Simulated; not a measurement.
# Structure of TlSe

TlSe, cubic, space group Pm3̄m (No. 221), with a = 3.652 Å. This is the relaxed structure, by PBEsol.

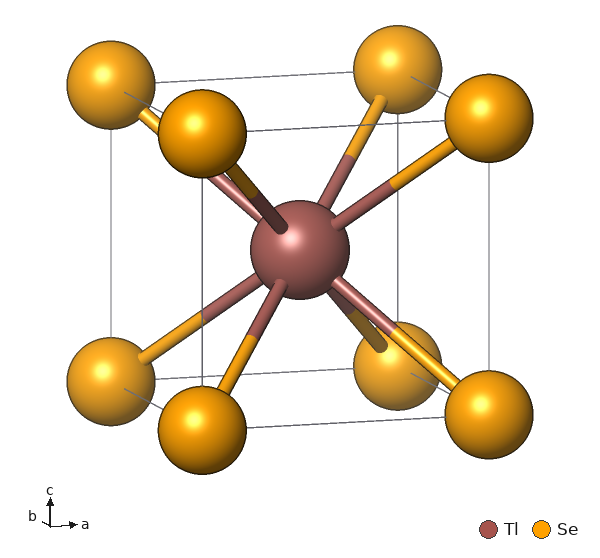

An atom on a face belongs half to this cell, one on an edge a quarter and one at a corner an eighth, since the neighbouring cells share it. That gives:

```
element        place  drawn  share of each  atoms
     Tl       inside      1              1      1
     Se  at a corner      8            1/8      1
```

So the cell holds 1 Tl and 1 Se, which is one formula unit of TlSe.

Its volume is 48.70 Å³ and the atoms in it weigh 283.35 u, so the density is 283.35 × 1.6605 / 48.70 = 9.66 g/cm³.

The run says nothing on whether this crystal structure is the stable one.

Measured cost: 4.5 s on 4 threads of Arm Neoverse V1, shared host (cell relaxation, PBEsol, TlSe, 2 atoms, k-mesh 12×12×12, cutoff 420 eV).
